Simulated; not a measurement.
# MgSc: single-point calculation

The run: single-point calculation of MgSc (Pm-3m, 2 atoms in the cell). Method and program: DFT, PBE, PAW with the program's default frozen-core files, fully relativistic files with spin-orbit coupling.

The structure derives from a Materials Project entry. It belongs to a series of runs on one base structure; here: spin-orbit coupling on, PAW files, functional pbe. Figures and captions count atoms from 1; the log counts them from 0 in places.

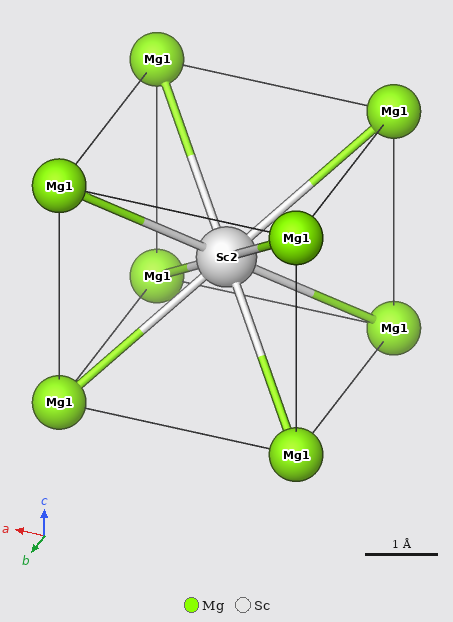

The structure (ball-and-stick view of the cell of the calculation, seen at an oblique angle; atoms are numbered from 1 in the order of the input).

Results in brief:

| quantity | value |
| --- | --- |
| outcome | converged |
| space group (tolerance 0.01 Å) | Pm-3m (221) |
| electrons treated | 21 |
| free energy | −4059.7843 eV |
| Fermi energy | 7.576 eV |
| net moment of the cell | 0.00 μB |
| integrated absolute moment | 0.00 μB |
| pressure | 0.08 GPa |
| field gradient V_zz (10²¹ V/m²) | zero at all sites |
| largest force (length of the vector) | under 0.001 eV/Å |
| hardware | 1 thread of an x86-64 CPU, shared host |
| wall time | 16 s |
| peak memory | 0.63 GiB |

Input file:
```yaml
crystal:
  lattice:
    - [3.59645124, 0.0, 0.0]
    - [0.0, 3.59645124, 0.0]
    - [0.0, 0.0, 3.59645124]
  atoms:
    - { symbol: Mg, position: [0.0, 0.0, 0.0] }
    - { symbol: Sc, position: [0.5, 0.5, 0.5] }
kpoints:
  mp_grid: { grid: [11, 11, 11] }
  band_path:
    path:
      - [0.0, 0.0, 0.0]
      - [0.0, 0.5, 0.0]
      - [0.5, 0.5, 0.0]
      - [0.0, 0.0, 0.0]
      - [0.5, 0.5, 0.5]
      - [0.0, 0.5, 0.0]
      - [0.5, 0.5, 0.5]
      - [0.5, 0.5, 0.0]
    npoints: 5
scf:
  occupations: { method: fermi_dirac, width: 0.03 }
hamiltonian:
  xc: pbe
  pseudopotentials: { kind: paw_fr }
output:
  forces: true
  stress: true
  eigenvalues: true
  efg: { contact_densities: true }
magnetization:
  noncollinear: true
  spin_orbit: true
```

Command:
```bash
dft run input.yaml --threads 1 --pin off --max-ram 2048MiB --backend cpu --events-out ev --progress --plain --runs-dir out
```

Log:
```
Engine: dft, x86_64-unknown-linux-gnu
Pseudopotentials: kind: paw_fr
Pseudopotential: Mg, paw_fr, valence charge 10, recommended cutoff 420 eV (normal), Mg.paw#standard-fr
Pseudopotential: Sc, paw_fr, valence charge 11, recommended cutoff 420 eV (normal), Sc.paw#standard-fr
Functional definition: PBE
  parameter kappa = 0.804
  parameter beta = 0.06672455060314922
  exchange = pbe_x(kappa = kappa, mu = beta*pi^2/3)
  correlation = pbe_c(beta = beta)
non-collinear run that drives no moment, with spin-orbit: no starting moment large enough to seed its density (crystal.atoms[].spin), no starting occupations that ask for one, no magnetisation constraint and no magnetic field, so the semilocal B_xc is pinned to zero
Crystal: 2 atoms, lattice volume = 46.518 Å³
Basis set: ecut = 420 eV, 925 PW (Γ), exchange–correlation on 50×50×50 points (8 copies of the dense FFT grid, shifted against one another)
Bands: 30, of which v1, the nominal top of the filled ones, is band 21 counted from 1 (20 counted from 0)
Symmetry: 48 space group operations + 48 with time reversal
Magnetic group: BNS 221.93 (UNI 1595), of the structure as read, at distance tolerance 3.6e-5 Å
k-points: 56 of 1331
Projection manifold: j_resolved (fully-relativistic pseudo-atomic orbitals)
Non-local potential: Mg, projectors of the file, l = 0: 3, l = 1: 4, l = 2: 2
Non-local potential: Sc, projectors of the file, l = 0: 3, l = 1: 4, l = 2: 6, l = 3: 2
PAW form: soft (Blöchl's): semilocal exchange-correlation on the pseudo side does not see the compensation charge
PAW one-centre angular grid: Mg, 110 points (default); XC on 96 Gauss nodes
PAW one-centre angular grid: Sc, 590 points (default); XC on 183 of its mesh's 2593 points in the sphere
Initial density: superposition of atomic densities (chi_scale 0.1, normalization cell, long waves kept (reshape's long-wave potential 0.00 eV rms))
Initial wavefunctions: pseudopotential atomic-orbital guess
Functional: x = pbe(κ = 0.804, μ = 0.2195149727645171), c = pbe(β = 0.06672455060314922)
SCF iter   1: F=—  HF=-4059.849224 eV  |F-HF|=—  |Δ(HF+E_count)|=         —  Δρ=1.88e-2  dr2=2.47e-1  dr2_m=0.00e0 (ungated)  ethr=3.10e-3  |M|=0.00e0 ∫|m|=0.00e0 μB  |m|>n=0.0e0 m-floor=0.0e0 τ_xc=0.0e0  β_m=0.30  ⟨swp⟩=8.8  Hψ=4664  notcnv=0
preconditioner: auto → none  [insulator: Δε(μ)=0.079 eV  Ē_g=3.877 eV  σ=0.030 eV  W_gap=0.51  n_scr=6 (ndim 8)  ℏωp=12.2 eV  f_vac=0.000  D(μ)=2.38/eV (n_scr^D=26)  ε∞_Penn≈10.9]
SCF iter   2: F=—  HF=-4059.792591 eV  |F-HF|=—  |Δ(HF+E_count)|=   5.66e-2  Δρ=8.84e-3  dr2=4.67e-2  dr2_m=0.00e0 (ungated)  ethr=1.18e-3  |M|=0.00e0 ∫|m|=0.00e0 μB  |m|>n=0.0e0 m-floor=0.0e0 τ_xc=0.0e0  β_m=0.38  ⟨swp⟩=2.2  Hψ=1345  notcnv=0  defer=122
SCF iter   3: F=—  HF=-4059.785688 eV  |F-HF|=—  |Δ(HF+E_count)|=   6.90e-3  Δρ=4.42e-3  dr2=1.04e-2  dr2_m=0.00e0 (ungated)  ethr=2.22e-4  |M|=0.00e0 ∫|m|=0.00e0 μB  |m|>n=0.0e0 m-floor=0.0e0 τ_xc=0.0e0  β_m=0.53  ⟨swp⟩=2.2  Hψ=1049  notcnv=0  defer=122
SCF iter   4: F=—  HF=-4059.784319 eV  |F-HF|=—  |Δ(HF+E_count)|=   1.37e-3  Δρ=4.17e-4  dr2=5.57e-5  dr2_m=0.00e0 (ungated)  ethr=4.96e-5  |M|=0.00e0 ∫|m|=0.00e0 μB  |m|>n=0.0e0 m-floor=0.0e0 τ_xc=0.0e0  β_m=0.63  ⟨swp⟩=2.6  Hψ=1375  notcnv=0  defer=122
SCF iter   5: F=—  HF=-4059.784322 eV  |F-HF|=—  |Δ(HF+E_count)|=   3.13e-6  Δρ=9.01e-5  dr2=3.40e-6  dr2_m=0.00e0 (ungated)  ethr=2.65e-7  |M|=0.00e0 ∫|m|=0.00e0 μB  |m|>n=0.0e0 m-floor=0.0e0 τ_xc=0.0e0  β_m=0.82  ⟨swp⟩=2.0  Hψ=1422  notcnv=0  defer=122
SCF iter   6: F=—  HF=-4059.784322 eV  |F-HF|=—  |Δ(HF+E_count)|=   2.64e-7  Δρ=1.83e-5  dr2=1.88e-7  dr2_m=0.00e0 (ungated)  ethr=1.62e-8  |M|=0.00e0 ∫|m|=0.00e0 μB  |m|>n=0.0e0 m-floor=0.0e0 τ_xc=0.0e0  β_m=0.83  ⟨swp⟩=2.8  Hψ=1298  notcnv=0  defer=122
SCF iter   7: F=-4059.784322 eV  HF=-4059.784322 eV  |F-HF|=3.02e-10  |Δ(HF+E_count)|=   2.26e-8  Δρ=1.55e-6  dr2=6.14e-10  dr2_m=0.00e0 (ungated)  ethr=4.76e-10  |M|=0.00e0 ∫|m|=0.00e0 μB  |m|>n=0.0e0 m-floor=0.0e0 τ_xc=0.0e0  ⟨swp⟩=8.5  Hψ=3327  notcnv=0
SCF 1 converged in 7 iterations: F = -4059.784322 eV  dr2 = 6.14e-10
  greatest PAW one-centre occupation: 1.000 electrons in one spin orbital (limit 2), on the Mg atom at site 0 (counted from 0), in its partial waves of l = 0
```

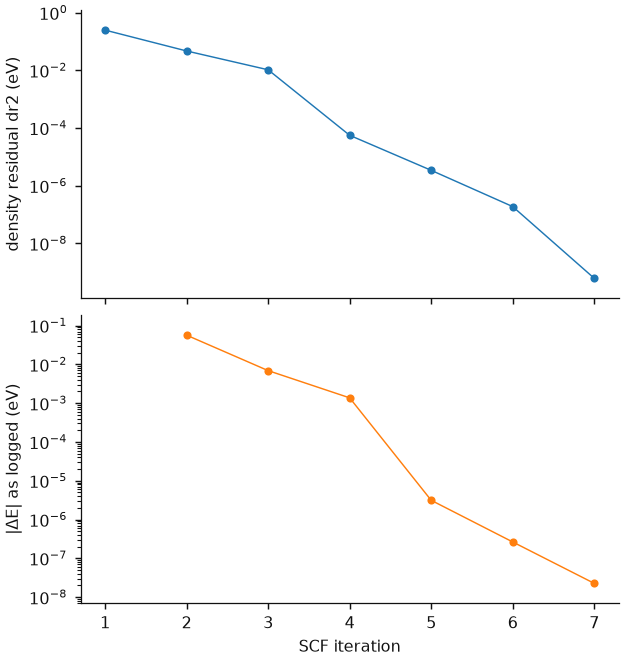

Convergence of the self-consistent field: density residual dr2 and size of the energy change against the SCF iteration. The residual falls at every step.

```
NSCF: frozen V_eff on 36 k-points
SCF converged after 7 iterations
Magnetization: |M| = 0.0000 μB,  M = (+0.0000, +0.0000, +0.0000) μB
Absolute magnetization: 0.0000 μB (∫|m|)
  site 0: m = (+0.0000, +0.0000, +0.0000) μB, |m| = 0.0000 μB  (R = 1.28 Å)
  site 1: m = (+0.0000, +0.0000, +0.0000) μB, |m| = 0.0000 μB  (R = 1.28 Å)
Free energy (F): -4059.784322 eV
Harris-Foulkes:  -4059.784322 eV  (|F-HF|=3.02e-10)
Internal energy: -4059.775954 eV  (E = F + TS)
E sigma→0 (E₀):  -4059.780138 eV
Entropy (-TS):   -0.008368 eV (-4.184 meV/atom)
Fermi energy:    7.576451 eV
--- Per-component energies (eV) ---
  E_band       = -520.722233
  E_kinetic    = 334.835583
  E_local      = -2443.858209  (includes V_loc(G=0)·N_el)
  E_nonlocal   = 178.632912
  E_hartree    = 859.153483
  E_xc         = -132.574727
  E_vxc        = -165.558979  (∫ρ·V_xc dr)
  E_paw        = -1247.481665  (= ΣΔE_a)
  E_vpaw       = -143.079747  (= ΣTr[D̂ρ^β])
  E_aug_tail   = 0.000008  (compensation charges beyond the density's cutoff)
  E_ewald      = -1608.483340
  E_smearing   = -0.008368  (= −TS)
  E_closure    = -0.000000  (closes the sum)
  Σ components = -4059.784322   (vs F -4059.784322, Δ=0.00e0)
--- Forces (eV/Å), atoms counted from 1 ---
  atom   1  Mg    -0.00000000     0.00000000     0.00000000
  atom   2  Sc     0.00000000     0.00000000     0.00000000
  max |Σ_I F_I| component: 1.59e-29 eV/Å
--- Stress (GPa, compression-positive) ---
        0.075634      -0.000000       0.000000
       -0.000000       0.075634       0.000000
        0.000000       0.000000       0.075634
  P = ⅓ Tr σ = 0.0756 GPa (0.756 kbar)
--- PAW observables at the nuclei: V_zz in 10²¹ V/m², potentials from the cell's mean, atoms counted from 1 ---
  atom   1  Mg V_zz =    -0.000000   η = 0.0000   by run symmetry: forbidden
            electrostatic potential = -1101.988846 V   contact ρ = 7801.654947 e/Å³
  atom   2  Sc V_zz =    +0.000000   η = 0.0000   by run symmetry: forbidden
            electrostatic potential = -2365.924997 V   contact ρ = 48569.704681 e/Å³
--- Band table (eV; the first three rows and the last of 56) ---
  k-point 0: bands = ["-67.4198", "-67.4198", "-42.2437", "-42.2437", "-34.3636", "-34.3636", "-34.0762", "-34.0762", "-34.0762", "-34.0762", "-21.1641", "-21.1641", "-20.6546", "-20.6546", "-20.6546", "-20.6546", "1.6206", "1.6206", "7.4617", "7.4617", "7.4617", "7.4617", "9.9439", "9.9439", "9.9439", "9.9439", "9.9649", "9.9649", "12.7186", "12.7186"]
  k-point 1: bands = ["-67.4197", "-67.4197", "-42.2433", "-42.2433", "-34.3637", "-34.3637", "-34.0764", "-34.0764", "-34.0762", "-34.0762", "-21.1658", "-21.1658", "-20.6589", "-20.6589", "-20.6541", "-20.6541", "1.7257", "1.7257", "7.4266", "7.4266", "7.5029", "7.5029", "9.8150", "9.8150", "9.8285", "9.8285", "9.9617", "9.9617", "12.2281", "12.2281"]
  k-point 2: bands = ["-67.4197", "-67.4197", "-42.2421", "-42.2421", "-34.3640", "-34.3640", "-34.0770", "-34.0770", "-34.0761", "-34.0761", "-21.1708", "-21.1708", "-20.6703", "-20.6703", "-20.6526", "-20.6526", "2.0369", "2.0369", "7.2422", "7.2422", "7.6180", "7.6180", "9.5263", "9.5263", "9.5402", "9.5402", "9.9885", "9.9885", "11.3787", "11.3787"]
  k-point 55: bands = ["-67.4193", "-67.4193", "-42.2272", "-42.2272", "-34.3670", "-34.3670", "-34.0797", "-34.0797", "-34.0797", "-34.0797", "-21.2238", "-21.2238", "-20.7184", "-20.7184", "-20.7183", "-20.7183", "6.4903", "6.4903", "6.6646", "6.6646", "6.6648", "6.6648", "10.0890", "10.0890", "10.1220", "10.1220", "10.1822", "10.1822", "10.9740", "10.9740"]
```
